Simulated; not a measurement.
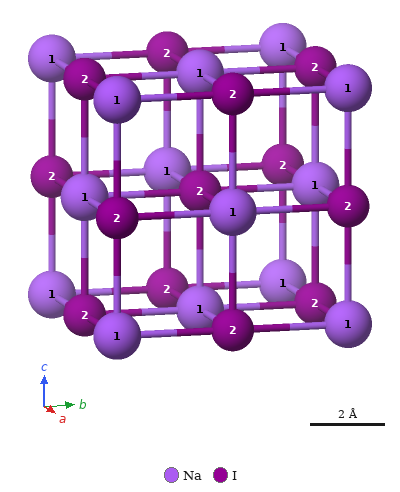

*The structure as given in the input (ball-and-stick view of the cell 4 times as large as that of the calculation, set on its symmetry axes, seen slightly off an axis; atoms are numbered from 1 in the order of the input). An atom can appear more than once, as a periodic image.*

Near neighbours in the periodic cell (some may lie outside the picture): Na has 6 I at 3.26 Å; I has 6 Na at 3.26 Å.

NaI: geometry relaxation

System: NaI (2 atoms in the cell).
Method: DFT PBE+D3(BJ), scalar-relativistic, plane waves, PAW, no spin polarisation.

The structure derives from an entry of the Crystallography Open Database. It belongs to a series of runs on one base structure; here: relaxed again under DFT PBE+D3(BJ), scalar-relativistic, plane waves, PAW. Figures and captions count atoms from 1; the log counts them from 0 in places.

### Output
```
Engine: dft, aarch64-unknown-linux-gnu
Pseudopotentials: kind: paw
Pseudopotential: Na, paw, valence charge 9, recommended cutoff 420 eV (normal), Na.paw
Pseudopotential: I, paw, valence charge 17, recommended cutoff 420 eV (normal), I.paw
Functional definition: PBE
  parameter kappa = 0.804
  parameter beta = 0.06672455060314922
  exchange = pbe_x(kappa = kappa, mu = beta*pi^2/3)
  correlation = pbe_c(beta = beta)
Crystal: 2 atoms, lattice volume = 69.554 Å³
Basis set: ecut = 420 eV, 1363 PW (Γ), exchange–correlation on 64×64×64 points (8 copies of the dense FFT grid, shifted against one another)
Bands: 17, of which v1, the nominal top of the filled ones, is band 13 counted from 1 (12 counted from 0)
Symmetry: 48 space group operations
Space group: Fm-3m (ITA 225), of the structure as read, at distance tolerance 4.1e-5 Å
k-points: 16 of 216
Non-local potential: Na, projectors of the file, l = 0: 3, l = 1: 2, l = 2: 1
Non-local potential: I, projectors of the file, l = 0: 2, l = 1: 2, l = 2: 2, l = 3: 2
PAW form: soft (Blöchl's): semilocal exchange-correlation on the pseudo side does not see the compensation charge
PAW one-centre angular grid: Na, 110 points (default); XC on 64 Gauss nodes
PAW one-centre angular grid: I, 590 points (default); XC on 64 Gauss nodes
Initial density: superposition of atomic densities (neutral atoms: chi_scale 0, normalization atom), corrected by the library's trained network
Initial wavefunctions: pseudopotential atomic-orbital guess
Functional: x = pbe(κ = 0.804, μ = 0.2195149727645171), c = pbe(β = 0.06672455060314922)
SCF iter   1: F=—  HF=-9002.376491 eV  |F-HF|=—  |Δ(HF+E_count)|=         —  Δρ=5.12e-4  dr2=3.86e-4  ethr=1.77e-3  ⟨swp⟩=6.1  Hψ=1482  notcnv=0
preconditioner: auto → none  [insulator: Δε(μ)=3.575 eV  Ē_g=10.501 eV  σ=0.020 eV  W_gap=1.00  n_scr=14 (ndim 8)  ℏωp=12.6 eV  f_vac=0.081  D(μ)=0.00/eV (n_scr^D=0)  ε∞_Penn≈2.4]
SCF iter   2: F=—  HF=-9002.376687 eV  |F-HF|=—  |Δ(HF+E_count)|=   1.96e-4  Δρ=7.62e-4  dr2=9.62e-4  ethr=1.48e-6  ⟨swp⟩=3.2  Hψ=731  notcnv=0
SCF iter   3: F=—  HF=-9002.376458 eV  |F-HF|=—  |Δ(HF+E_count)|=   2.30e-4  Δρ=4.61e-4  dr2=3.52e-4  ethr=1.48e-6  ⟨swp⟩=2.1  Hψ=338  notcnv=0
SCF iter   4: F=—  HF=-9002.376373 eV  |F-HF|=—  |Δ(HF+E_count)|=   8.51e-5  Δρ=1.60e-4  dr2=4.04e-5  ethr=1.35e-6  ⟨swp⟩=2.0  Hψ=335  notcnv=0
SCF iter   5: F=—  HF=-9002.376390 eV  |F-HF|=—  |Δ(HF+E_count)|=   1.77e-5  Δρ=2.35e-5  dr2=8.55e-7  ethr=1.55e-7  ⟨swp⟩=2.6  Hψ=432  notcnv=0
SCF iter   6: F=—  HF=-9002.376390 eV  |F-HF|=—  |Δ(HF+E_count)|=   3.13e-7  Δρ=9.98e-6  dr2=1.33e-7  ethr=3.29e-9  ⟨swp⟩=2.7  Hψ=475  notcnv=0
SCF iter   7: F=-9002.376390 eV  HF=-9002.376390 eV  |F-HF|=4.31e-8  |Δ(HF+E_count)|=   3.28e-8  Δρ=5.86e-6  dr2=5.57e-8  ethr=3.85e-10  ⟨swp⟩=5.1  Hψ=1084  notcnv=0
SCF 1 converged in 7 iterations: F = -9002.376390 eV  dr2 = 5.57e-8
  greatest PAW one-centre occupation: 0.999 electrons in one spin orbital (limit 2), on the Na atom at site 0 (counted from 0), in its partial waves of l = 0
relax step   1: F+E_penalty+E_count = -9002.37638983 eV  Δ(F+E_penalty+E_count) = +0.000e0 eV  max|allowed force component| = 3.284e-29 eV/Å  Δτ_max = 0.0000 Å  P = -1.237 GPa  Ω = 69.554 Å³  (7 SCF iters, dr2 threshold 1.00e-7 eV, accepted)
Crystal: 2 atoms, lattice volume = 66.987 Å³
Initial density: handed on by an earlier stage of this run
Initial wavefunctions: those handed on with the density
iter 1 solved again at ethr=8.36e-6 eV; its pass at ethr=3.10e-3 eV (dr2=2.17e-3 eV) is discarded
SCF iter   1: F=—  HF=-9002.393445 eV  |F-HF|=—  |Δ(HF+E_count)|=         —  Δρ=1.41e-3  dr2=2.19e-3  ethr=8.36e-6  ⟨swp⟩=1.9  Hψ=1872  notcnv=0
preconditioner: auto → none  [insulator: Δε(μ)=3.637 eV  Ē_g=10.611 eV  σ=0.020 eV  W_gap=1.00  n_scr=14 (ndim 8)  ℏωp=12.8 eV  f_vac=0.057  D(μ)=0.00/eV (n_scr^D=0)  ε∞_Penn≈2.5]
SCF iter   2: F=—  HF=-9002.392328 eV  |F-HF|=—  |Δ(HF+E_count)|=   1.12e-3  Δρ=4.94e-4  dr2=1.50e-4  ethr=8.36e-6  ⟨swp⟩=2.4  Hψ=455  notcnv=0
SCF iter   3: F=—  HF=-9002.392292 eV  |F-HF|=—  |Δ(HF+E_count)|=   3.62e-5  Δρ=1.93e-4  dr2=2.00e-5  ethr=5.77e-7  ⟨swp⟩=2.0  Hψ=467  notcnv=0
SCF iter   4: F=—  HF=-9002.392288 eV  |F-HF|=—  |Δ(HF+E_count)|=   4.39e-6  Δρ=2.42e-5  dr2=6.91e-7  ethr=7.69e-8  ⟨swp⟩=1.9  Hψ=299  notcnv=0
SCF iter   5: F=-9002.392288 eV  HF=-9002.392288 eV  |F-HF|=1.58e-8  |Δ(HF+E_count)|=   6.95e-8  Δρ=6.30e-6  dr2=1.76e-8  ethr=7.69e-10  ⟨swp⟩=6.9  Hψ=1303  notcnv=0
SCF 2 converged in 5 iterations: F = -9002.392288 eV  dr2 = 1.76e-8
relax step   2: F+E_penalty+E_count = -9002.39228789 eV  Δ(F+E_penalty+E_count) = -1.590e-2 eV  max|allowed force component| = 1.020e-28 eV/Å  Δτ_max = 0.0000 Å  P = -0.707 GPa  Ω = 66.987 Å³  energy of the carried Pulay correction = +1.653e-4 eV  (5 SCF iters, dr2 threshold 2.00e-7 eV, accepted)
Crystal: 2 atoms, lattice volume = 63.847 Å³
Basis set: ecut = 420 eV, 1243 PW (Γ), exchange–correlation on 64×64×64 points (8 copies of the dense FFT grid, shifted against one another)
iter 1 solved again at ethr=1.25e-5 eV; its pass at ethr=3.10e-3 eV (dr2=3.26e-3 eV) is discarded
SCF iter   1: F=—  HF=-9002.400267 eV  |F-HF|=—  |Δ(HF+E_count)|=         —  Δρ=1.80e-3  dr2=3.28e-3  ethr=1.25e-5  ⟨swp⟩=1.9  Hψ=1872  notcnv=0
preconditioner: auto → none  [insulator: Δε(μ)=3.766 eV  Ē_g=10.783 eV  σ=0.020 eV  W_gap=1.00  n_scr=14 (ndim 8)  ℏωp=13.1 eV  f_vac=0.045  D(μ)=0.00/eV (n_scr^D=0)  ε∞_Penn≈2.5]
SCF iter   2: F=—  HF=-9002.398586 eV  |F-HF|=—  |Δ(HF+E_count)|=   1.68e-3  Δρ=6.34e-4  dr2=2.27e-4  ethr=1.25e-5  ⟨swp⟩=2.9  Hψ=506  notcnv=0
SCF iter   3: F=—  HF=-9002.398499 eV  |F-HF|=—  |Δ(HF+E_count)|=   8.70e-5  Δρ=2.46e-4  dr2=2.97e-5  ethr=8.74e-7  ⟨swp⟩=2.0  Hψ=470  notcnv=0
SCF iter   4: F=—  HF=-9002.398517 eV  |F-HF|=—  |Δ(HF+E_count)|=   1.80e-5  Δρ=2.99e-5  dr2=9.88e-7  ethr=1.14e-7  ⟨swp⟩=1.9  Hψ=301  notcnv=0
SCF iter   5: F=-9002.398517 eV  HF=-9002.398517 eV  |F-HF|=2.14e-8  |Δ(HF+E_count)|=   9.34e-8  Δρ=7.88e-6  dr2=2.48e-8  ethr=7.69e-10  ⟨swp⟩=7.0  Hψ=1306  notcnv=0
SCF 3 converged in 5 iterations: F = -9002.398517 eV  dr2 = 2.48e-8
relax step   3: F+E_penalty+E_count = -9002.39851693 eV  Δ(F+E_penalty+E_count) = -6.229e-3 eV  max|allowed force component| = 1.584e-29 eV/Å  Δτ_max = 0.0000 Å  P = +0.132 GPa  Ω = 63.847 Å³  energy of the carried Pulay correction = +3.763e-4 eV  (5 SCF iters, dr2 threshold 2.00e-7 eV, accepted)
Crystal: 2 atoms, lattice volume = 64.322 Å³
iter 1 solved again at ethr=2.60e-7 eV; its pass at ethr=3.10e-3 eV (dr2=6.77e-5 eV) is discarded
SCF iter   1: F=—  HF=-9002.398681 eV  |F-HF|=—  |Δ(HF+E_count)|=         —  Δρ=2.82e-4  dr2=8.01e-5  ethr=2.60e-7  ⟨swp⟩=2.0  Hψ=1733  notcnv=0
preconditioner: auto → none  [insulator: Δε(μ)=3.798 eV  Ē_g=10.796 eV  σ=0.020 eV  W_gap=1.00  n_scr=14 (ndim 8)  ℏωp=13.1 eV  f_vac=0.053  D(μ)=0.00/eV (n_scr^D=0)  ε∞_Penn≈2.5]
SCF iter   2: F=—  HF=-9002.398663 eV  |F-HF|=—  |Δ(HF+E_count)|=   1.84e-5  Δρ=9.83e-5  dr2=5.56e-6  ethr=2.60e-7  ⟨swp⟩=2.0  Hψ=474  notcnv=0
SCF iter   3: F=—  HF=-9002.398664 eV  |F-HF|=—  |Δ(HF+E_count)|=   8.99e-7  Δρ=3.84e-5  dr2=7.18e-7  ethr=2.14e-8  ⟨swp⟩=2.0  Hψ=464  notcnv=0
SCF iter   4: F=-9002.398664 eV  HF=-9002.398664 eV  |F-HF|=5.07e-9  |Δ(HF+E_count)|=   1.84e-7  Δρ=4.11e-6  dr2=2.05e-8  ethr=1.68e-10  ⟨swp⟩=5.0  Hψ=1364  notcnv=0
SCF 4 converged in 4 iterations: F = -9002.398664 eV  dr2 = 2.05e-8
relax step   4: F+E_penalty+E_count = -9002.39866373 eV  Δ(F+E_penalty+E_count) = -1.468e-4 eV  max|allowed force component| = 2.335e-29 eV/Å  Δτ_max = 0.0000 Å  P = -0.010 GPa  Ω = 64.322 Å³  energy of the carried Pulay correction = +3.437e-4 eV  (4 SCF iters, dr2 threshold 4.37e-8 eV, accepted)
Initial wavefunctions: pseudopotential atomic-orbital guess (no wavefunctions were taken with the density)
iter 1 solved again at ethr=4.04e-6 eV; its pass at ethr=3.10e-3 eV (dr2=1.05e-3 eV) is discarded
SCF iter   1: F=—  HF=-9002.398219 eV  |F-HF|=—  |Δ(HF+E_count)|=         —  Δρ=5.21e-5  dr2=3.34e-7  ethr=4.04e-6  ⟨swp⟩=2.0  Hψ=2129  notcnv=0
eigensolver tolerance schedule: the retry pair's looser diagonalisation over-reported the residual by 3147.27 of it (diagonalisation noise at an unbounded share of the residual, at the tolerance the schedule requests for it); recorded, not acted on — ethr = c·dr2/N_el stays at c = 1.0e-1
preconditioner: auto → none  [insulator: Δε(μ)=3.791 eV  Ē_g=10.791 eV  σ=0.020 eV  W_gap=1.00  n_scr=14 (ndim 8)  ℏωp=13.1 eV  f_vac=0.053  D(μ)=0.00/eV (n_scr^D=0)  ε∞_Penn≈2.5]
SCF iter   2: F=—  HF=-9002.398245 eV  |F-HF|=—  |Δ(HF+E_count)|=   2.58e-5  Δρ=2.59e-5  dr2=5.95e-8  ethr=1.28e-9  ⟨swp⟩=2.9  Hψ=515  notcnv=0
SCF iter   3: F=—  HF=-9002.398245 eV  |F-HF|=—  |Δ(HF+E_count)|=   1.04e-7  Δρ=5.46e-6  dr2=1.53e-8  ethr=2.29e-10  ⟨swp⟩=2.0  Hψ=464  notcnv=0
SCF iter   4: F=—  HF=-9002.398245 eV  |F-HF|=—  |Δ(HF+E_count)|=  6.33e-10  Δρ=1.67e-6  dr2=5.15e-10  ethr=5.89e-11  ⟨swp⟩=2.0  Hψ=336  notcnv=0
SCF iter   5: F=-9002.398245 eV  HF=-9002.398245 eV  |F-HF|=1.82e-12  |Δ(HF+E_count)|=  8.24e-10  Δρ=2.09e-7  dr2=1.54e-11  ethr=1.00e-12  ⟨swp⟩=5.4  Hψ=1516  notcnv=0
SCF 5 converged in 5 iterations: F = -9002.398245 eV  dr2 = 1.54e-11
relax step   5: F+E_penalty+E_count = -9002.39824500 eV  Δ(F+E_penalty+E_count) = +4.187e-4 eV  max|allowed force component| = 1.543e-29 eV/Å  Δτ_max = 0.0000 Å  P = -0.007 GPa  Ω = 64.322 Å³  stress off target by 7.38e-3 GPa  SCF on the basis re-selected at this cell (its energy is not comparable with the rows above)  (5 SCF iters)
```

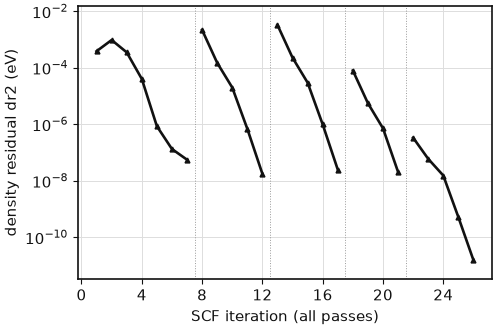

*Convergence of the self-consistent field: density residual dr2 against the SCF iteration. The dotted lines part the SCF passes of the relaxation: geometry steps, rejected trials and re-solves on a re-selected basis.*

The 5 passes take 4 to 7 iterations each, 26 in all.

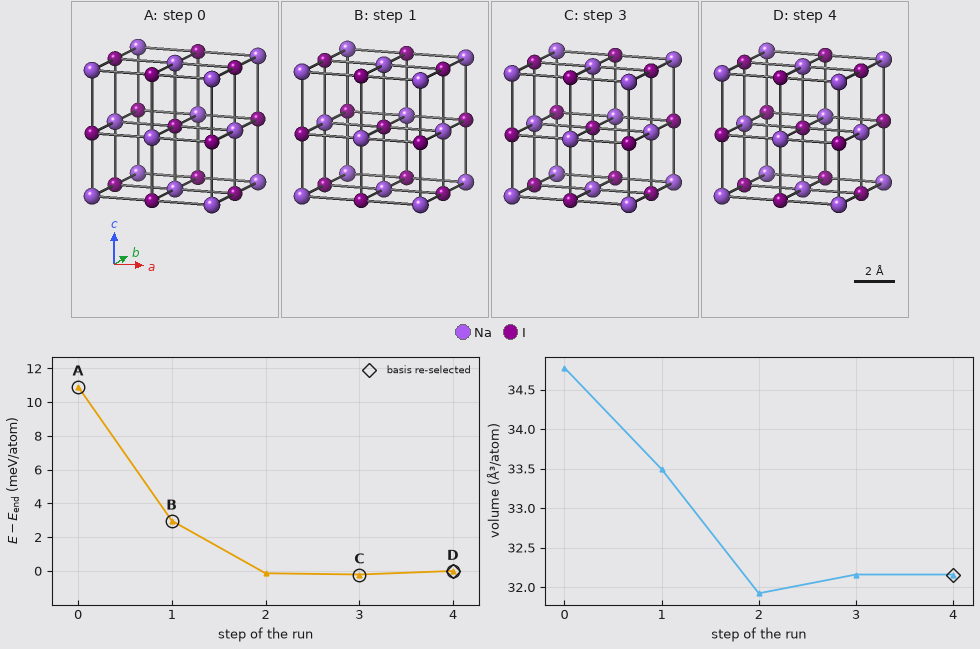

*Frames of the relaxation (ball-and-stick view of the cell 4 times as large as that of the calculation, set on its symmetry axes, seen slightly off an axis) above the curves, on which the letters mark them (the first geometry is step 0 here and step 1 in the log).*

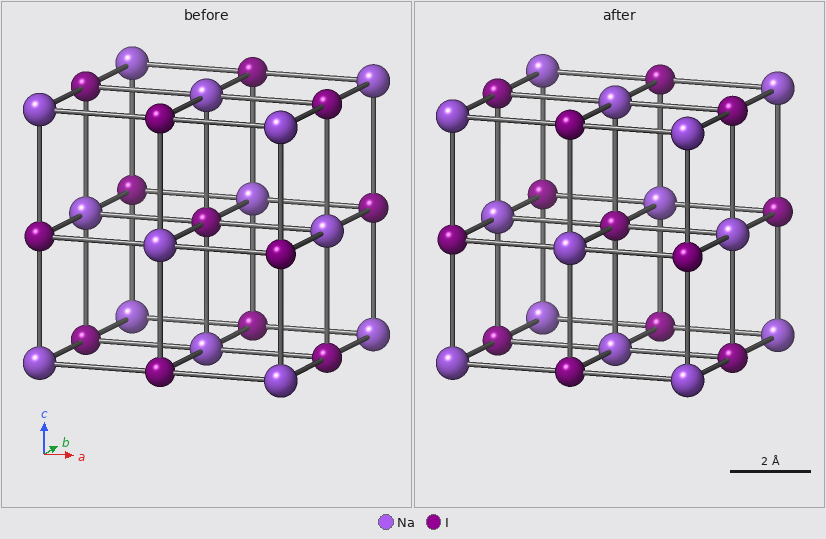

*Before (left) and after (right) the relaxation, at one scale (ball-and-stick view of the cell 4 times as large as that of the calculation, set on its symmetry axes, seen slightly off an axis).*

The atoms keep their places relative to the cell (all moves are under 0.005 Å). The volume changes by −7.5 %, with a = b = c 6.528 → 6.360 Å (−2.6 %). Among the contacts that change: Na1–I2 3.264 → 3.180 Å. The space group stays Fm-3m (No. 225). The energy falls by 11.1 meV per atom in 3 geometry steps. All forces vanish by symmetry, so only the cell relaxes. Pressure: −1.24 GPa at the start and −0.01 GPa at the end. A last SCF at the same geometry on a re-selected plane-wave basis shifts the energy by +0.2 meV per atom. (Atoms are counted from 1 in the order of the input.)

```
basis re-selected at this cell: Δ(F+E_penalty+E_count) = +4.187e-4 eV, ΔP = +0.003 GPa vs the last step (what re-selecting the basis moved, of the pressure what is left beyond the Pulay correction that the steps carried, after the strain that the cell walked since its last selection, with what the two solves' SCF thresholds leave and, on support functions, any second-order correction that the steps lacked; it is no measure of the basis error at this ecutwfc). This SCF's stress stands 7.38e-3 GPa from its target on what of the cell is left free (relax.cell.stress_tol is 5.00e-2 GPa) and its largest allowed force component is 1.54e-29 eV/Å (relax.f_tol is 5.00e-3 eV/Å): within both
SCF converged after 5 iterations
Free energy (F): -9002.398245 eV
Harris-Foulkes:  -9002.398245 eV  (|F-HF|=1.82e-12)
Internal energy: -9002.398245 eV  (E = F + TS)
E sigma→0 (E₀):  -9002.398245 eV
Fermi energy:    5.427443 eV
--- Per-component energies (eV) ---
  E_band       = -602.378711
  E_kinetic    = 310.312986
  E_local      = -3282.732899  (includes V_loc(G=0)·N_el)
  E_nonlocal   = 25.080435
  E_hartree    = 1491.216492
  E_xc         = -167.553065
  E_vxc        = -179.383104  (∫ρ·V_xc dr)
  E_paw        = -5080.375061  (= ΣΔE_a)
  E_vpaw       = -458.088891  (= ΣTr[D̂ρ^β])
  E_aug_tail   = -0.000040  (compensation charges beyond the density's cutoff)
  E_ewald      = -2297.811837
  E_disp       = -0.535256  (pairwise vdW)
  E_smearing   = -0.000000  (= −TS)
  E_closure    = 0.000000  (closes the sum)
  Σ components = -9002.398245   (vs F -9002.398245, Δ=0.00e0)
--- Forces (eV/Å), atoms counted from 1 ---
  atom   1  Na    -0.00000000     0.00000000     0.00000000
  atom   2  I      0.00000000    -0.00000000    -0.00000000
  max |Σ_I F_I| component: 3.01e-29 eV/Å
--- Stress (GPa, compression-positive) ---
       -0.007384      -0.000000      -0.000000
       -0.000000      -0.007384      -0.000000
       -0.000000      -0.000000      -0.007384
  P = ⅓ Tr σ = -0.0074 GPa (-0.074 kbar)
--- Band table (eV; the first three rows and the last of 16) ---
  k-point 0: bands = ["-46.9354", "-39.5810", "-39.5810", "-39.5770", "-39.5770", "-39.5770", "-18.8511", "-18.8511", "-18.8511", "-7.6272", "3.5317", "3.5317", "3.5317", "7.3230", "11.4925", "11.4925", "11.4925"]
  k-point 1: bands = ["-46.9353", "-39.5810", "-39.5810", "-39.5770", "-39.5770", "-39.5770", "-18.8528", "-18.8512", "-18.8512", "-7.5417", "2.7345", "3.4473", "3.4473", "8.1605", "11.0209", "11.7065", "11.7065"]
  k-point 2: bands = ["-46.9353", "-39.5810", "-39.5810", "-39.5769", "-39.5769", "-39.5769", "-18.8563", "-18.8513", "-18.8513", "-7.3591", "1.6173", "3.2905", "3.2905", "8.7009", "11.3045", "11.3045", "11.8012"]
  k-point 15: bands = ["-46.9352", "-39.5810", "-39.5809", "-39.5770", "-39.5768", "-39.5767", "-18.8555", "-18.8540", "-18.8534", "-7.1646", "1.7050", "2.3175", "2.5565", "8.9869", "10.0268", "12.2826", "12.3425"]
--- Relaxed structure (4 steps of the walk, 4 accepted, 1 SCFs on fresh bases) ---
  F+E_penalty+E_count = -9002.39824500 eV   max|allowed force component| = 1.543e-29 eV/Å   (the final SCF, on the basis selected at the relaxed cell)
  cell:  # Å, volume = 64.3218 Å³
    - [-1.3757504488818095e-33, 3.1801151004474764, 3.1801151004474764]
    - [3.1801151004474764, -2.5349475863655563e-33, 3.1801151004474764]
    - [3.1801151004474764, 3.1801151004474764, -1.401227309046288e-34]
  atoms:
    - { symbol: Na, position: [1.0755838267729332e-35, -4.609644973233248e-36, -1.5672792904027398e-35] }
    - { symbol: I, position: [0.5, 0.5, 0.5] }
```

### Trajectory as extended XYZ (Å, eV, eV/Å), 5 frames, from step=1 to step=5
```
2
Lattice="0.0000 3.2641 3.2641 3.2641 0.0000 3.2641 3.2641 3.2641 0.0000" Properties=species:S:1:pos:R:3:forces:R:3 step=1 energy=-9002.37639 pressure_GPa=-1.24
Na    0.0000    0.0000    0.0000    0.0000   0.0000   0.0000
I     3.2641    3.2641    3.2641    0.0000   0.0000   0.0000
2
Lattice="0.0000 3.2234 3.2234 3.2234 0.0000 3.2234 3.2234 3.2234 0.0000" Properties=species:S:1:pos:R:3:forces:R:3 step=2 energy=-9002.39229 pressure_GPa=-0.71
Na    0.0000    0.0000    0.0000    0.0000   0.0000   0.0000
I     3.2234    3.2234    3.2234    0.0000   0.0000   0.0000
2
Lattice="0.0000 3.1723 3.1723 3.1723 0.0000 3.1723 3.1723 3.1723 0.0000" Properties=species:S:1:pos:R:3:forces:R:3 step=3 energy=-9002.39852 pressure_GPa=0.13
Na    0.0000    0.0000    0.0000    0.0000   0.0000   0.0000
I     3.1723    3.1723    3.1723    0.0000   0.0000   0.0000
2
Lattice="0.0000 3.1801 3.1801 3.1801 0.0000 3.1801 3.1801 3.1801 0.0000" Properties=species:S:1:pos:R:3:forces:R:3 step=4 energy=-9002.39866 pressure_GPa=-0.01
Na    0.0000    0.0000    0.0000    0.0000   0.0000   0.0000
I     3.1801    3.1801    3.1801    0.0000   0.0000   0.0000
2
Lattice="0.0000 3.1801 3.1801 3.1801 0.0000 3.1801 3.1801 3.1801 0.0000" Properties=species:S:1:pos:R:3:forces:R:3 step=5 energy=-9002.39825 pressure_GPa=-0.01
Na    0.0000    0.0000    0.0000    0.0000   0.0000   0.0000
I     3.1801    3.1801    3.1801    0.0000   0.0000   0.0000
```

This output came from the following input.

### Input
```yaml
crystal:
  lattice:
    - [0.0, 3.2640968633, 3.2640968633]
    - [3.2640968633, 0.0, 3.2640968633]
    - [3.2640968633, 3.2640968633, 0.0]
  atoms:
    - { symbol: Na, position: [0.0, 0.0, 0.0] }
    - { symbol: I, position: [0.5, 0.5, 0.5] }
basis:
  ecutwfc: 420
kpoints:
  mp_grid: { grid: [6, 6, 6] }
hamiltonian:
  xc: pbe
  dispersion: d3bj
scf:
  occupations: { method: gaussian, width: 0.02 }
output:
  forces: true
  stress: true
  eigenvalues: true
relax:
  adjacent_minimum: "off"
  f_tol: 0.005
  max_steps: 50
  cell: { stress_tol: 0.05 }
```

Launch command:
```bash
dft run input.yaml --threads 1 --pin off --max-ram 2560MiB --backend cpu --events-out ev --progress --plain --runs-dir out
```

### Results in brief

- outcome: converged
- space group (tolerance 0.01 Å): Fm-3m (225)
- electrons treated: 26
- free energy: −9002.3982 eV
- Fermi energy: 5.427 eV
- gap on the k-point mesh: 3.79 eV
- pressure: −0.01 GPa
- final volume: 64.32 Å³
- largest force (length of the vector) at the end: under 0.001 eV/Å
- final cell: a = 4.497 Å, b = 4.497 Å, c = 4.497 Å, α = 60.00°, β = 60.00°, γ = 60.00°
- hardware: 1 thread of Arm Neoverse V2, 24 GiB of memory available, shared host
- wall time: 5.9 s
- peak memory: 0.29 GiB
